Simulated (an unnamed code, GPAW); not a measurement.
# Accuracy in the optics of GeI2 (model structure)

Aim: to see which settings the spectrum of GeI2 (model structure) depends on. The cell was made here by substitution or stacking, whether or not such a phase is known. The cell is first relaxed with the unnamed code.

Method: DFT, PBE, plane-wave PAW (GPAW data sets), scalar-relativistic, RPA, optical limit, in GPAW 26.7.0.

### 1. The structure

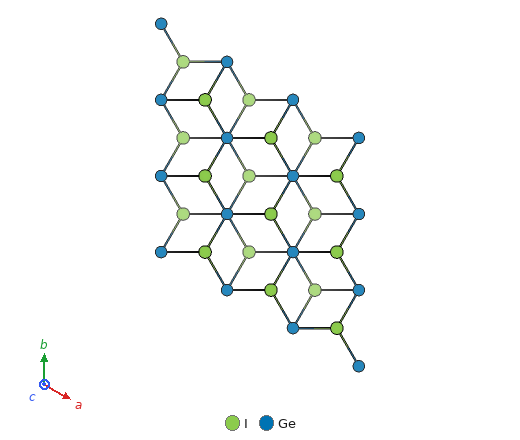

The starting structure, seen from above (iodine green, germanium blue). 3×3×1 cells are drawn. Some periodic images of atoms are drawn too.

The cell holds 3 atoms: 2 I and 1 Ge. Its edges and angles: a = 4.306 Å, b = 4.306 Å, c = 30.816 Å, α = 90.0°, β = 90.0°, γ = 120.0°. All Pb replaced by Ge in a single layer of PbI2. Vacuum lies along c. The height across the vacuum is the one that the program set for its solve, not the one typed.

### 2. Relaxation

Spectra hang on bond lengths, so the cell is first brought to its minimum.

This step: DFT, PBE, plane-wave PAW, default files, scalar-relativistic, relaxation (unnamed code).

The input, input.yaml:

```yaml
crystal:
  lattice:
    - [4.3055051896, -2.9e-09, 0.0]
    - [-2.1527525923, 3.7286768718, 0.0]
    - [0.0, 0.0, 19.712828]
  atoms:
    - { symbol: I, position: [0.3333333333, 0.6666666667, 0.41102439] }
    - { symbol: I, position: [0.6666666667, 0.3333333333, 0.58897561] }
    - { symbol: Ge, position: [0.0, 0.0, 0.5] }
  periodic: [true, true, false]
kpoints:
  mp_grid: { grid: [6, 6, 1] }
scf:
  occupations: { method: fermi_dirac, width: 0.05 }
hamiltonian:
  xc: pbe
output:
  forces: true
  stress: true
  write_density: true
  write_potential: true
  elf: true
  volumetric_format: npy
relax:
  f_tol: 0.02
  max_steps: 50
  cell: {}
```

Launch:

```sh
$ dft run input.yaml --threads 1 --pin off --max-ram 4096MiB --backend cpu --events-out ev --progress --plain --runs-dir out
```

Numbers of over 12 decimals in the logs are rounded to 6 here.

The log of the run:

```text
[...]
F+E_penalty+E_count = -19321.83347699 eV   max|allowed force component| = 1.663e-2 eV/Å   (the final SCF, on the basis selected at the relaxed cell)
  cell:  # Å, volume = 494.7979 Å³
    - [4.305877, -2.893625325999496e-9, 0]
    - [-2.152938, 3.728999, 0]
    - [0, 0, 30.815844]
  atoms:
    - { symbol: I, position: [0.333333, 0.666667, 0.263466] }
    - { symbol: I, position: [0.666667, 0.333333, 0.376231] }
    - { symbol: Ge, position: [0, 0, 0.319849] }
[key lines of the parts left out:]
SCF converged after 7 iterations
Free energy (F): -19321.833477 eV
Fermi energy:    -4.888336 eV
P = ½ c Tr σ = 0.0047 N/m
```

Elapsed: 18 s, on 1 thread of Arm Neoverse V2, shared host; peak memory 0.6 GiB.

With the open boundary the program solves in a cell lengthened to 30.8 Å along the normal; volumes below are of that cell.

The steps of the relaxation:

| step | energy less that of the first step (eV) | largest force component (eV/Å) | volume (Å³) |
| --- | --- | --- | --- |
| 1 | 0.0000 | 0.0486 | 494.71 |
| 2 | -0.0005 | 0.0166 | 494.80 |
| 3* | -0.0005 | 0.0166 | 494.80 |

Relaxation steps marked * repeat the geometry before them on a plane-wave basis chosen anew for their cell, so energy and pressure can jump there.

Forces are held to the 12 operations that the run works with; a distortion that breaks them can't arise in this run.

| cell as run | before | after | change |
| --- | --- | --- | --- |
| a (Å) | 4.306 | 4.306 | +0.0 % |
| b (Å) | 4.306 | 4.306 | +0.0 % |

The atoms that moved most (Å, along periodic axes as changes of fractional coordinates times the final cell, across vacuum about the mean position):

| atom | dx | dy | dz | length |
| --- | --- | --- | --- | --- |
| I1 | 0.000 | 0.000 | 0.016 | 0.016 |
| I2 | 0.000 | 0.000 | -0.016 | 0.016 |

The relaxed structure:

```xyz
3
Lattice="4.3059 0.0000 0.0000 -2.1529 3.7290 0.0000 0.0000 0.0000 30.8158" Properties=species:S:1:pos:R:3
I     0.0000    2.4860    8.1189
I     2.1529    1.2430   11.5939
Ge    0.0000    0.0000    9.8564
```

### 3. Ground state

First the ground state: is it a metal or has it a gap?

This step: DFT, PBE, plane-wave PAW (GPAW data sets), scalar-relativistic, ground state (GPAW 26.7.0).

The cell differs from the one that the last finished run ended in (c 30.816 → 19.713 Å).

The input, gs.py:

```python
from ase import Atoms
from ase.dft.bandgap import bandgap
from gpaw import GPAW, PW, FermiDirac

atoms = Atoms(['I', 'I', 'Ge'],
              cell=[[4.305876793831, -0.000000002893, 0.000000000000],
                    [-2.152938394410, 3.728998690470, 0.000000000000],
                    [0.000000000000, 0.000000000000, 19.712828000000]],
              scaled_positions=[[0.333333333333, 0.666666666667, 0.411860737400],
                                [0.666666666667, 0.333333333333, 0.588139262600],
                                [1.000000000000, 0.000000000000, 0.500000000000]],
              pbc=[True, True, False])
atoms.calc = GPAW(mode=PW(450), xc='PBE', kpts={'size': (6, 6, 1), 'gamma': True},
                  occupations=FermiDirac(0.05), maxiter=150, txt='gs.txt')
print('energy (eV)', atoms.get_potential_energy())
print('Fermi level (eV)', atoms.calc.get_fermi_level())
print('valence electrons', atoms.calc.get_number_of_electrons())
print('gap (eV)', bandgap(atoms.calc, output=None)[0])
print('direct gap (eV)', bandgap(atoms.calc, direct=True, output=None)[0])
atoms.calc.write('gs.gpw')
```

Launch:

```sh
$ OMP_NUM_THREADS=1 python gs.py
```

The log of the run:

```text
__  _  _
 | _ |_)|_||  |
 |__||  | ||/\| - 26.7.0

Versions:
  Python: 3.12.14
  ASE:    3.29.0
  Numpy:  2.5.5
  Scipy:  1.18.1
  Libxc:  7.0.0

Input parameters:
  mode=PW(ecut=450.000000),
  kpts=MonkhorstPack(size=(6, 6, 1), gamma=True),
  maxiter=150,
  occupations=Occupations(name='fermi-dirac', width=0.05, fixmagmom=False),
  xc=XC(name='PBE')

Diagonalizing LCAO Hamiltonian
Converting LCAO to pw mode

[...]
|         10 |        -0.191 |     0.000 |
|         11 |        -0.191 |     0.000 |

Gap: 2.127 eV
Transition (v -> c):
  (s=0, k=1, n=8, [0.17, 0.00, 0.00]) -> (s=0, k=0, n=9, [0.00, 0.00, 0.00])
Direct/indirect transitions are different
Direct gap: 2.570 eV
Transition at: (s=0, k=1, n=8, [0.17, 0.00, 0.00])
vacuum-level: 3.039  # V

--- standard output ---
energy (eV) -8.552332
Fermi level (eV) -1.836312
valence electrons 18.0
gap (eV) 2.126668
direct gap (eV) 2.569844
[key lines of the parts left out:]
Converged in 9 steps
Free energy:      -8.552332
dipole moment: (-7.085504, -12.272453, 0.000784)  # |e|*Ang
```

Numbers from this step:

* energy: -8.552 eV
* Fermi energy: -1.836 eV
* gap on the k-mesh: 2.127 eV
* direct gap on the mesh: 2.570 eV
* electrons: 18

There is a gap, 2.13 eV on this mesh (points off the mesh can give less), so no carriers' term is needed.

### 4. Bands for the response

The response needs many more empty bands than the density does.

This step: DFT, PBE, plane-wave PAW (GPAW data sets), scalar-relativistic, bands at fixed density (GPAW 26.7.0).

The input, nscf.py:

```python
from ase.dft.bandgap import bandgap
from gpaw import GPAW, FermiDirac

calc = GPAW('gs.gpw').fixed_density(kpts={'size': (18, 18, 1), 'gamma': True}, nbands=61, convergence={'bands': 55},
                                    occupations=FermiDirac(0.001), txt='nscf.txt')
print('gap (eV)', bandgap(calc, output=None)[0])
print('direct gap (eV)', bandgap(calc, direct=True, output=None)[0])
print('top band over the Fermi level (eV)', min(calc.get_eigenvalues(kpt=k)[54] for k in range(len(calc.get_ibz_k_points()))) - calc.get_fermi_level())
calc.write('full.gpw', mode='all')
```

Launch:

```sh
$ OMP_NUM_THREADS=1 python nscf.py
```

The log of the run:

```text
Diagonalizing LCAO Hamiltonian
Converting LCAO to pw mode
convergence criteria:
- Maximum integral of absolute [eigenst]ate change: 4e-08 eV^2 / valence electron
maximum number of iterations: 150

SCF iterations
|iter     |      energy | eigst |  dens |
|iter:   1||             | +3.75 |       |
|iter:   2||             | +2.34 |       |
|iter:   3||             | +1.30 |       |
[...]
|iter:  13||             | -6.71 |       |
|iter:  14||             | -7.26 |       |
|iter:  15||             | -7.56c|       |
SCF steps: 15
  __  _  _
 | _ |_)|_||  |
 |__||  | ||/\| - 26.7.0

Versions:
  Python: 3.12.14
  ASE:    3.29.0
  Numpy:  2.5.5
  Scipy:  1.18.1
  Libxc:  7.0.0

Input parameters:
  mode=PW(ecut=450.000000),
  convergence={'bands': 55},
  gpts=array([24, 24, 98]),
  kpts=MonkhorstPack(size=(18, 18, 1), gamma=True),
  maxiter=150,
  nbands=61,
  occupations=Occupations(name='fermi-dirac', width=0.001, fixmagmom=False),
  parallel={},
  xc=XC(name='PBE')

--- standard output ---
gap (eV) 2.096278
direct gap (eV) 2.552278
top band over the Fermi level (eV) 16.352635
```

Read-outs, printed or worked out from the files:

```
gap on the k-mesh      : 2.096 eV
direct gap on the mesh : 2.552 eV
```

### 5. Dielectric function, RPA

Transitions between filled and empty bands, summed over the zone, give the optical response, so mesh, band count and broadening shape it.

The induced potential is part of this response.

This step: DFT, PBE, plane-wave PAW (GPAW data sets), scalar-relativistic, RPA, optical limit (GPAW 26.7.0).

The input, df.py:

```python
from gpaw.response.df import DielectricFunction

df = DielectricFunction('full.gpw', frequencies={'type': 'nonlinear', 'domega0': 0.03, 'omega2': 8},
                        ecut=80,
                        eta=0.15,
                        nbands=55,
                        truncation='2D',
                        txt='df.txt')
for direction in ['x', 'z']:
    df.get_polarizability(xc='RPA', direction=direction, filename=f'df_{direction}.csv')
```

Launch:

```sh
$ OMP_NUM_THREADS=1 python df.py
```

The log of the run:

```text
Using integrator: PointIntegrator
NonLinearFrequencyDescriptor(from 0.000 to 31.899 eV, 402 points)
Nonperiodic BCs:  [False False  True]
Using integrator: PointIntegrator
NonLinearFrequencyDescriptor(from 0.000 to 31.899 eV, 402 points)
Nonperiodic BCs:  [False False  True]

Calculating chi0 body with:
    Ground state adapter containing:
    Number of spins: 1
    Number of kpoints: 324
    Number of irreducible kpoints: 37
    Number of completely occupied states: 9
    Number of partially occupied states: 9

    Linear response parametrization:
    q_c: [0.0, 0.0, 0.0]
[...]
Calculating chi0 optical extensions with:
    Ground state adapter containing:
    Number of spins: 1
    Number of kpoints: 324
    Number of irreducible kpoints: 37
    Number of completely occupied states: 9
    Number of partially occupied states: 9

    Linear response parametrization:
    Number of frequency points: 402
    Planewave cutoff: 80.0
    Number of bands: 55
    Number of planewaves: 527
    Broadening (eta): 0.15
Integrating chi0 head and wings.

Symmetries of q_c:
    Direct symmetries (Uq -> q): 12
    Indirect symmetries (TUq -> q): 0
In total 12 allowed symmetries.

37 groups of equivalent kpoints. 88.580247% reduction.

Integral kind: spectral function wings
```

Numbers from this step:

* static polarisability along x: 3.525 Å
* strongest absorbance peak: 4.006 eV
* peak absorbance: 16.83 %

The absorbance of the free sheet, E ∥ x has structure finer than the step of the table below, so its rows give means over 1 eV, whole bins alone (the curve runs from 0 to 16.3 eV). Peaks (eV: height): 4.0: 16.8, 5.2: 13.9, 8.2: 8.38.

Values under the direct gap are tails of Lorentzian lines. The absorbance of the free sheet, E ∥ x by photon energy; means over each step:

| photon energy (eV) | absorbance of the free sheet, E ∥ x (%) |
| --- | --- |
| 1 | 0.0587 |
| 2 | 0.558 |
| 3 | 8.10 |
| 4 | 15.4 |
| 5 | 12.0 |
| 6 | 3.60 |
| 7 | 3.18 |
| 8 | 7.19 |
| 9 | 6.37 |
| 10 | 6.23 |
| 11 | 5.46 |
| 12 | 5.83 |
| 13 | 3.93 |
| 14 | 3.27 |
| 15 | 2.61 |

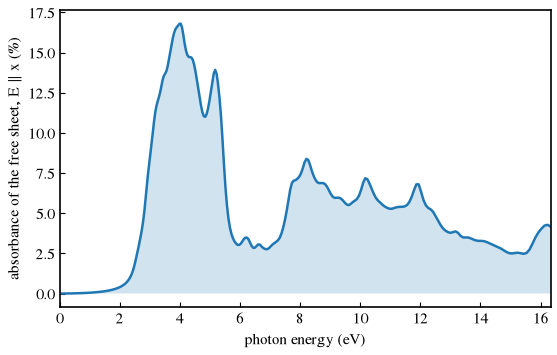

Absorbance of the free sheet, E ∥ x, plotted against photon energy.

### 6. Broadening, 0.02 eV

The broadening is typed; it stands in for lifetimes and for the finite mesh, and it sets peak heights.

The input, df.py:

```python
from gpaw.response.df import DielectricFunction

df = DielectricFunction('full.gpw', frequencies={'type': 'nonlinear', 'domega0': 0.03, 'omega2': 8},
                        ecut=80,
                        eta=0.02,
                        nbands=55,
                        truncation='2D',
                        txt='df.txt')
for direction in ['x']:
    df.get_polarizability(xc='RPA', direction=direction, filename=f'df_{direction}.csv')
```

Launch:

```sh
$ OMP_NUM_THREADS=1 python df.py
```

The log of the run:

```text
Using integrator: PointIntegrator
NonLinearFrequencyDescriptor(from 0.000 to 31.899 eV, 402 points)
Nonperiodic BCs:  [False False  True]
Using integrator: PointIntegrator
NonLinearFrequencyDescriptor(from 0.000 to 31.899 eV, 402 points)
Nonperiodic BCs:  [False False  True]

Calculating chi0 body with:
    Ground state adapter containing:
    Number of spins: 1
    Number of kpoints: 324
    Number of irreducible kpoints: 37
    Number of completely occupied states: 9
    Number of partially occupied states: 9

    Linear response parametrization:
    q_c: [0.0, 0.0, 0.0]
[...]
Calculating chi0 optical extensions with:
    Ground state adapter containing:
    Number of spins: 1
    Number of kpoints: 324
    Number of irreducible kpoints: 37
    Number of completely occupied states: 9
    Number of partially occupied states: 9

    Linear response parametrization:
    Number of frequency points: 402
    Planewave cutoff: 80.0
    Number of bands: 55
    Number of planewaves: 527
    Broadening (eta): 0.02
Integrating chi0 head and wings.

Symmetries of q_c:
    Direct symmetries (Uq -> q): 12
    Indirect symmetries (TUq -> q): 0
In total 12 allowed symmetries.

37 groups of equivalent kpoints. 88.580247% reduction.

Integral kind: spectral function wings
```

This step gave:

```
static polarisability along x : 3.530 Å
```

The sum runs over mesh points 0.09 Å⁻¹ apart with no interpolation, so peaks are partly noise of the mesh and static values carry its error.

The absorbance of the free sheet has structure finer than the step of the table below, so its rows give means over 1 eV, whole bins alone (the curve runs from 0 to 16.3 eV). Peaks (eV: height): base run 4.0: 16.8, 5.2: 13.9, 8.2: 8.38; broadening, 0.02 eV 3.2: 15.0, 3.5: 18.0, 3.8: 19.8, 4.0: 22.9, 4.4: 17.2, 5.2: 21.6, 5.4: 16.0.

The runs together. Table of absorbance of the free sheet by photon energy; means over each step:

| photon energy (eV) | base run (%) | broadening, 0.02 eV (%) |
| --- | --- | --- |
| 1 | 0.0587 | 0.00787 |
| 2 | 0.558 | 0.0922 |
| 3 | 8.10 | 8.68 |
| 4 | 15.4 | 16.6 |
| 5 | 12.0 | 12.5 |
| 6 | 3.60 | 1.96 |
| 7 | 3.18 | 2.47 |
| 8 | 7.19 | 7.75 |
| 9 | 6.37 | 6.30 |
| 10 | 6.23 | 6.30 |
| 11 | 5.46 | 5.27 |
| 12 | 5.83 | 6.06 |
| 13 | 3.93 | 3.70 |
| 14 | 3.27 | 3.18 |
| 15 | 2.61 | 2.37 |

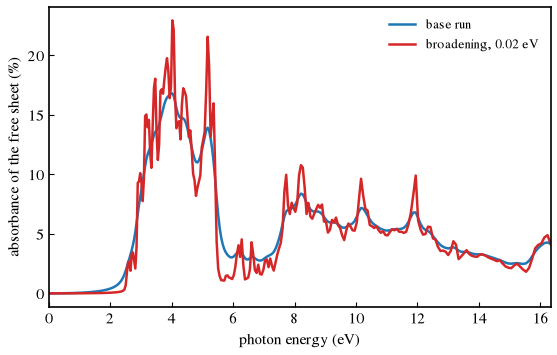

Absorbance of the free sheet against photon energy.

The static polarisability hardly moves (3.525 to 3.530 Å).

### 7. Tetrahedron sum

Tetrahedron integration interpolates energies linearly between mesh points.

df.py: that of step 6 with these lines changed.

```diff
@@ -4,5 +4,6 @@
                         ecut=80,
-                        eta=0.02,
+                        eta=0.15,
                         nbands=55,
                         truncation='2D',
+                        integrationmode='tetrahedron integration',
                         txt='df.txt')
```

Launch:

```sh
$ OMP_NUM_THREADS=1 python df.py
```

The log of the run:

```text
Using integrator: TetrahedronIntegrator
NonLinearFrequencyDescriptor(from 0.000 to 31.899 eV, 402 points)
Nonperiodic BCs:  [False False  True]
Using integrator: TetrahedronIntegrator
NonLinearFrequencyDescriptor(from 0.000 to 31.899 eV, 402 points)
Nonperiodic BCs:  [False False  True]

Calculating chi0 body with:
    Ground state adapter containing:
    Number of spins: 1
    Number of kpoints: 324
    Number of irreducible kpoints: 37
    Number of completely occupied states: 9
    Number of partially occupied states: 9

    Linear response parametrization:
[...]
37 groups of equivalent kpoints. 88.580247% reduction.

Calculating chi0 optical extensions with:
    Ground state adapter containing:
    Number of spins: 1
    Number of kpoints: 324
    Number of irreducible kpoints: 37
    Number of completely occupied states: 9
    Number of partially occupied states: 9

    Linear response parametrization:
    Number of frequency points: 402
    Planewave cutoff: 80.0
    Number of bands: 55
    Number of planewaves: 527
    Broadening (eta): 0.15
Integrating chi0 head and wings.

Symmetries of q_c:
    Direct symmetries (Uq -> q): 12
    Indirect symmetries (TUq -> q): 0
In total 12 allowed symmetries.

37 groups of equivalent kpoints. 88.580247% reduction.
```

Read-outs, printed or worked out from the files:

```
static polarisability along x : 3.299 Å
strongest absorbance peak     : 4.002 eV
peak absorbance               : 16.94 %
```

The tetrahedron sum gives smoother curves; where it departs from the point sum, at least one of the two isn't converged on this mesh.

The absorbance of the free sheet has structure finer than the step of the table below, so its rows give means over 1 eV, whole bins alone (the curve runs from 0 to 16.3 eV). Peaks (eV: height): base run 4.0: 16.8, 5.2: 13.9, 8.2: 8.38; tetrahedron sum 4.0: 16.9, 5.2: 16.7, 8.2: 8.16.

The runs together. Absorbance of the free sheet against photon energy; means over each step:

| photon energy (eV) | base run (%) | tetrahedron sum (%) |
| --- | --- | --- |
| 1 | 0.0587 | 0.0505 |
| 2 | 0.558 | 0.454 |
| 3 | 8.10 | 6.31 |
| 4 | 15.4 | 15.4 |
| 5 | 12.0 | 12.9 |
| 6 | 3.60 | 3.79 |
| 7 | 3.18 | 2.90 |
| 8 | 7.19 | 7.32 |
| 9 | 6.37 | 5.95 |
| 10 | 6.23 | 5.87 |
| 11 | 5.46 | 5.17 |
| 12 | 5.83 | 5.61 |
| 13 | 3.93 | 3.73 |
| 14 | 3.27 | 3.20 |
| 15 | 2.61 | 2.65 |

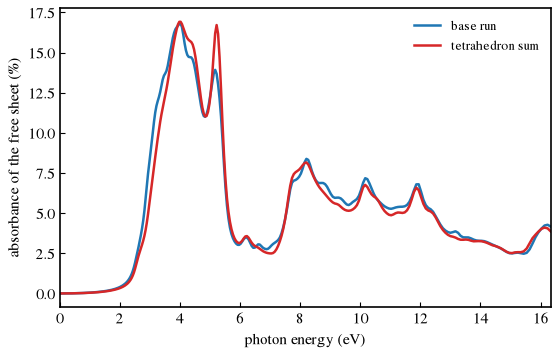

Absorbance of the free sheet against photon energy.

The static polarisability goes from 3.52 to 3.30 Å and the strongest peak hardly moves (4.006 to 4.002 eV).

(Continued in part 2 of 2.)

[Machine, clock and banner lines and Python warnings are left out of the logs.]

[Logs are printed without paths, hosts, clocks, repeated set-up lines and the standing remarks that a program may print on its own settings, such as how far it seeks lower states.]

[Hosts, paths, dates, database ids (printed as entryN), source tags and the programs' standing remarks are cut or masked in the printed files.]
